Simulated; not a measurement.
# The substitutional impurity Ge_O in La2O3 (P-3m1) at charge −2, part 2 of 2

Wanted: the geometry of Ge_O at charge −2 in La2O3 (P-3m1), and the states that it brings. We take a cell of 40 host atoms with 1 O taken out and 1 Ge put in.

Plane-wave PAW DFT, PBEsol; relaxation and single points of a defect supercell at fixed charge in a uniform background.

So far: The structure; Relaxation, PBEsol.

## 2. Relaxation, PBEsol (continued)

Level of this step: plane-wave PAW DFT, PBEsol; relaxation of all atoms of a defect supercell at fixed charge in a uniform background.

Relaxation path:

| step | energy less that of the first step (eV) | largest force component (eV/Å) |
| --- | --- | --- |
| 1 | 0.0000 | 5.0094 |
| 2 | -2.6474 | 0.7921 |
| 3 | -3.3527 | 0.5583 |
| 4 | -3.4995 | 0.3251 |
| 5 | -3.5652 | 0.1998 |
| 6 | -3.6414 | 0.3398 |
| 7 | -3.6905 | 0.4306 |
| 8 | -3.7339 | 0.3017 |
| 9 | -3.7878 | 0.1894 |
| 10 | -3.8228 | 0.1407 |
| 11 | -3.8448 | 0.1636 |
| 12 | -3.8534 | 0.1492 |
| 13 | -3.8568 | 0.0424 |
| 14 | -3.8581 | 0.0201 |
| 15 | -3.8586 | 0.0274 |
| 16 | -3.8589 | 0.0163 |
| 17 | -3.8590 | 0.0102 |
| 18 | -3.8590 | 0.0038 |

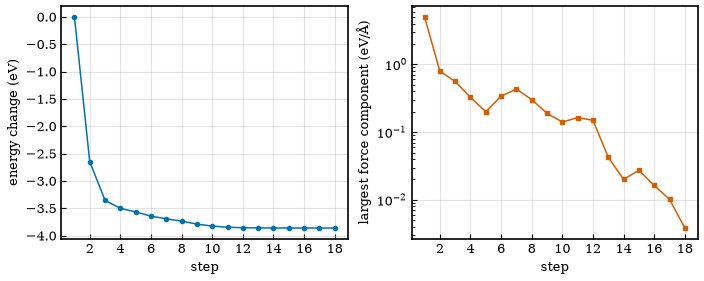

Energy and largest force along the relaxation.

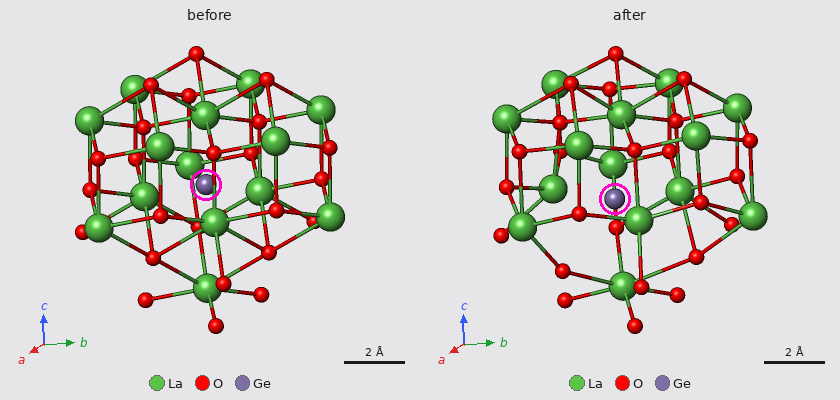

Before and after: the atoms that start within 5 Å of the centre. Ge18, which moves most, is ringed if it is among them.

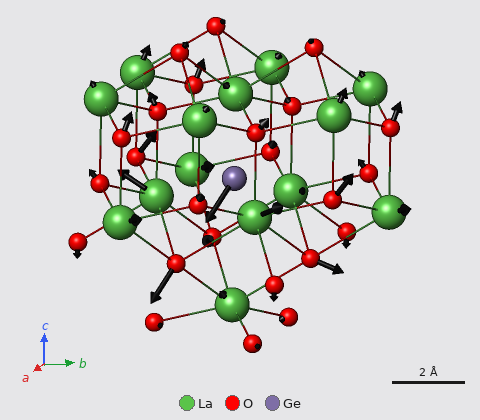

Displacements in the relaxation from the typed sites near the centre, exaggerated, the mean shift taken out; the longest in the cell stands for 0.58 Å.

The atoms that moved most (Å, from the sites as typed, ahead of the random displacement, the mean shift of all atoms taken out):

| atom | dx | dy | dz | length |
| --- | --- | --- | --- | --- |
| Ge18 | 0.352 | -0.203 | -0.414 | 0.580 |
| O40 | 0.328 | -0.188 | -0.388 | 0.542 |
| La7 | -0.156 | -0.414 | 0.187 | 0.480 |
| La37 | 0.280 | 0.342 | 0.184 | 0.479 |
| O28 | -0.251 | 0.144 | 0.233 | 0.371 |
| O20 | -0.311 | -0.145 | -0.128 | 0.366 |
| O30 | -0.029 | 0.341 | -0.129 | 0.366 |
| O29 | -0.109 | 0.063 | 0.235 | 0.267 |

The relaxed structure:

```xyz
40
Lattice="7.8117 0.0000 0.0000 -3.9059 6.7651 0.0000 0.0000 0.0000 12.0827" Properties=species:S:1:pos:R:3 pbc="T T T"
La    2.0208    1.1423    4.5051
La   -0.0049    2.2784    1.4824
O     1.9473    1.1229    2.0645
O    -0.0363    2.2862    3.8787
O     0.0716   -0.0375    0.0461
La    1.9314    1.0796   10.6734
La   -0.1560    1.8463    7.7098
O     1.9503    1.0517    8.2792
O    -0.0856    2.1622   10.0914
O     0.0051    0.0034    5.9217
La    0.0788    4.4697    4.6412
La   -1.9304    5.6291    1.4949
O     0.0322    4.4955    2.1178
O    -1.8859    5.6046    3.8952
O    -1.9450    3.4366    0.0355
La    0.0638    4.4785   10.6567
La   -2.0322    5.6870    7.5092
Ge    0.3514    4.3121    7.7653
O    -1.9074    5.6174    9.9996
O    -2.2643    3.2432    5.9124
La    5.7942    1.1696    4.5158
La    3.8637    2.2843    1.3925
O     5.8691    1.1262    2.0007
O     3.9321    2.2461    3.6435
O     3.8661   -0.0278    0.0355
La    5.7592    1.1895   10.7792
La    3.7168    2.3690    7.5177
O     5.6075    1.2769    8.4121
O     3.7964    2.3233   10.1781
O     3.8768    0.3463    5.9112
La    3.9322    4.4515    4.5046
La    1.9343    5.6366    1.4828
O     3.9112    4.5240    2.0650
O     1.9111    5.6617    3.8792
O     1.8927    3.4248    0.0616
La    3.9401    4.5609   10.6731
La    2.2328    5.9844    7.7072
O     3.9738    4.5569    8.2795
O     1.9952    5.7659   10.0889
O     2.2805    3.1994    5.6529
```

The largest force component ends at 0.0038 eV/Å, within the tolerance of 0.01 eV/Å. The energy fell by 3.86 eV, counted from the randomly displaced start.

Neighbours of Ge18 at the end:

| atom | distance (Å) |
| --- | --- |
| La37 | 2.518 |
| La7 | 2.518 |
| La17 | 2.764 |
| La16 | 2.910 |
| O40 | 3.070 |
| La11 | 3.140 |
| O39 | 3.196 |
| O9 | 3.197 |

## 3. Single point on the relaxed structure

This run also reports how far each state near the gap is spread.

qm2.point/input.yaml reads:

```yaml
crystal:
  checkpoint: "../qm2.relax.run"
  host: checkpoint
total_charge: -2
basis:
  ecutwfc: 420
  xc_grid: 2
hamiltonian:
  xc: pbesol
kpoints:
  mp_grid: { grid: [1, 1, 1], shift: [0.25, 0.25, 0.25] }
scf:
  occupations: { method: fermi_dirac, width: 0.01 }
  max_iter: 80
output:
  forces: true
  eigenvalues: true
  charged_corrections:
    epsilon: [4.91, 4.91, 4.84]
    static_epsilon: [26.37, 26.37, 27.12]
    defect_position: [0.333333, 0.666667, 0.677055]
  eigenstates: { localisation: true }
  populations: true
checkpoint:
  read: "../qm2.relax.run"
  write: "../qm2.point.run"
  compress: false
  write_wavefunctions: false
  write_every: 100000
```

The run is started by

```sh
dft run input.yaml --threads 2 --pin off --max-ram 3768MiB --backend cpu --events-out ev --progress --plain --runs-dir out
```

Numbers of over 12 decimals in the logs are rounded to 6 here.

The log of the run:

```text
[...]
crystal.checkpoint: the structure is that of <dir>, a `relax` run, at its step 18: its result, under pbesol at a charge of -2 e; 40 atoms read, 0 with a starting moment; crystal.structure_sha256 for this input is
La: projections on atomic orbitals take those of the free atom [Kr 4d10] 4f0 5s2 5p6 5d1 6s2, of charge +0.00 (hamiltonian.pseudopotentials.projection_atoms); the dataset's partial waves leave at most 1.9e-5 of an orbital's norm unspanned inside its sphere
[...]
Crystal: 40 atoms, lattice volume = 638.538 Å³
Basis set: ecut = 420 eV, 12383 PW (Γ), exchange–correlation on 108×108×162 points (8 copies of the dense FFT grid, shifted against one another)
Bands: 205, of which v1, the nominal top of the filled ones, is band 165 counted from 1 (164 counted from 0)
Symmetry: 1 space group operations
[...]
k-points: 1
[...]
iter 1 solved again at ethr=1.50e-11 eV; its pass at ethr=3.10e-3 eV (dr2=4.96e-8 eV) is discarded
[...]
SCF iter   3: F=-115778.562231 eV  HF=-115778.562231 eV  |F-HF|=1.51e-9  |Δ(HF+E_count)|=  1.02e-10  Δρ=9.64e-7  dr2=3.08e-9  ethr=4.12e-12  ⟨swp⟩=2.0  Hψ=486  notcnv=0
SCF 1 converged in 3 iterations: F = -115778.562231 eV  dr2 = 3.08e-9
[...]
SCF converged after 3 iterations
Free energy (F): -115778.562231 eV
[...]
Internal energy: -115778.562231 eV  (E = F + TS)
E sigma→0 (E₀):  -115778.562231 eV
Fermi energy:    13.029738 eV
[...]
--- Forces (eV/Å), atoms counted from 1 ---
  atom   1  La     0.00025102    -0.00114688    -0.00149069
  atom   2  La    -0.00063228     0.00167367     0.00125918
  [... 4 atoms left out ...]
  atom   7  La     0.00082475    -0.00288922    -0.00208655
  [... 1 atom left out ...]
  atom   9  O     -0.00050121    -0.00040707     0.00153921
  [... 6 atoms left out ...]
  atom  16  La     0.00099695    -0.00036869     0.00274138
  atom  17  La    -0.00107223     0.00045439    -0.00096066
  atom  18  Ge     0.00080648     0.00190277    -0.00080390
  atom  19  O     -0.00182046     0.00116864     0.00020578
  atom  20  O      0.00037659    -0.00002738     0.00184783
  [... 9 atoms left out ...]
  atom  30  O      0.00047342    -0.00017061     0.00200344
  [... 6 atoms left out ...]
  atom  37  La     0.00125188    -0.00067516    -0.00160729
  [... 1 atom left out ...]
  atom  39  O     -0.00028953     0.00134941     0.00098614
  [... 1 atom left out ...]
  max |Σ_I F_I| component: 6.85e-6 eV/Å
[...]
F Makov-Payne    = n/a  (the rows are of the electrons' constant alone; dft place-levels tells what screens the charge)
[...]
--- Band table (eV) ---
[...]
--- Löwdin populations: 40 sites ---
  site symbol       q [e]
     0     La     10.2847
     1     La     10.2753
  [... 4 atoms left out ...]
     6     La     10.6274
  [... 1 atom left out ...]
     8      O      6.4515
  [... 6 atoms left out ...]
    15     La     10.3683
    16     La     10.3963
    17     Ge     14.1947
    18      O      6.4671
    19      O      6.6145
  [... 9 atoms left out ...]
    29      O      6.6144
  [... 6 atoms left out ...]
    36     La     10.6281
  [... 1 atom left out ...]
    38      O      6.4513
  [... 1 atom left out ...]
  spilling = 0.002168 (of n_electrons = 330.000000)
```

Elapsed: 17 s, on 2 threads of Arm Neoverse V2, shared host; peak memory 0.99 GiB.

From eigenstates.tsv, first k-point; energies on the run's zero. The participation number counts the atoms that a state is spread over, of 40; bands count from 0.

| spin | band | energy (eV) | occupation | participation | largest share on | share |
| --- | --- | --- | --- | --- | --- | --- |
| both | 159 | 9.933 | 2.00 | 17.0 | O13 | 0.10 |
| both | 160 | 9.951 | 2.00 | 18.3 | O20 | 0.12 |
| both | 161 | 9.976 | 2.00 | 15.8 | O40 | 0.15 |
| both | 162 | 11.888 | 2.00 | 5.8 | Ge18 | 0.35 |
| both | 163 | 12.048 | 2.00 | 4.4 | Ge18 | 0.45 |
| both | 164 | 12.300 | 2.00 | 4.5 | Ge18 | 0.44 |
| both | 165 | 13.760 | 0.00 | 17.2 | La37 | 0.12 |
| both | 166 | 14.035 | 0.00 | 19.2 | La7 | 0.13 |
| both | 167 | 14.142 | 0.00 | 30.0 | La7 | 0.06 |
| both | 168 | 14.287 | 0.00 | 24.3 | La22 | 0.10 |
| both | 169 | 14.318 | 0.00 | 29.8 | La2 | 0.06 |

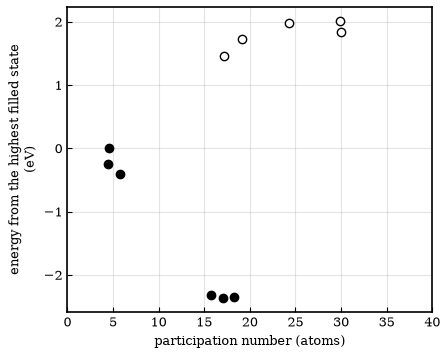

States next to the filling edge at the first k-point: energy against spread. Filled marks are occupied, open marks empty.

Under PBEsol at one point at (¼, ¼, ¼), the highest filled state is spread over 5 of 40 atoms, and the lowest empty one, 1.46 eV above it, is spread over 17 of 40 atoms.

Valence electrons by atom (Löwdin), nearest atoms first, with the excess over far atoms of the same element, which can also hold differences between inequivalent host sites (the log counts sites from 0):

| atom | distance from the centre (Å) | electrons | excess |
| --- | --- | --- | --- |
| Ge18 | 0.58 | 14.195 | - |
| La17 | 2.44 | 10.396 | 0.117 |
| La16 | 2.48 | 10.368 | 0.089 |
| La7 | 2.71 | 10.627 | 0.348 |
| La37 | 2.72 | 10.628 | 0.349 |
| O19 | 2.86 | 6.467 | -0.035 |
| O9 | 3.03 | 6.452 | -0.050 |
| O39 | 3.03 | 6.451 | -0.051 |

## 4. Outcome

```yaml
charge: −2
total_moment: none, the run has no spin polarisation
energy_gained_in_the_first_finished_relaxation_of_this_state_as_set_up: 3.86 eV, from the randomly displaced start
largest_displacement_from_the_ideal_sites: 0.58 Å
neighbours_of_ge18: La 2.52, La 2.52, La 2.76, La 2.91, O 3.07, La 3.14, O 3.20, O 3.20 Å
move_of_ge18_off_its_site: 0.58 Å
highest_filled_state_at_the_first_k_point: spread over 5 of 40 atoms
lowest_empty_state_at_the_first_k_point: 1.46 eV above it, spread over 17 of 40 atoms
```

What this shows: At charge −2 the cell relaxes by 3.86 eV from its start (a figure that depends in part on that start) in its first finished relaxation; after the last one (PBEsol) atoms stand up to 0.58 Å from the ideal sites; at the first k-point the highest filled state is spread over 5 of 40 atoms and the lowest empty one lies 1.46 eV above it. The energy fell by 3.859 eV from the randomly displaced start; against the sites as typed, Ge18 ends farthest off, by 0.58 Å, once the mean shift is taken out. Keep in mind: one k-point off the zone centre stands for the whole zone; the images are only 7.8 Å apart; PBEsol makes the gap too small and tends to spread out bound carriers; spin–orbit coupling, which can matter with heavy atoms, is left out.

[Logs are printed without paths, hosts, clocks, repeated set-up lines and the standing remarks that a program may print on its own settings, such as how far it seeks lower states.]

[Hosts, paths, dates, database ids (printed as entryN), source tags and the programs' standing remarks are cut or masked in the printed files.]

[A defect's name tells the site on which it was built; relaxed atoms can leave that site.]

[For some hosts the program warned that the k-mesh of the response run may be too coarse for force constants and the static dielectric constant; such warnings are not shown here.]
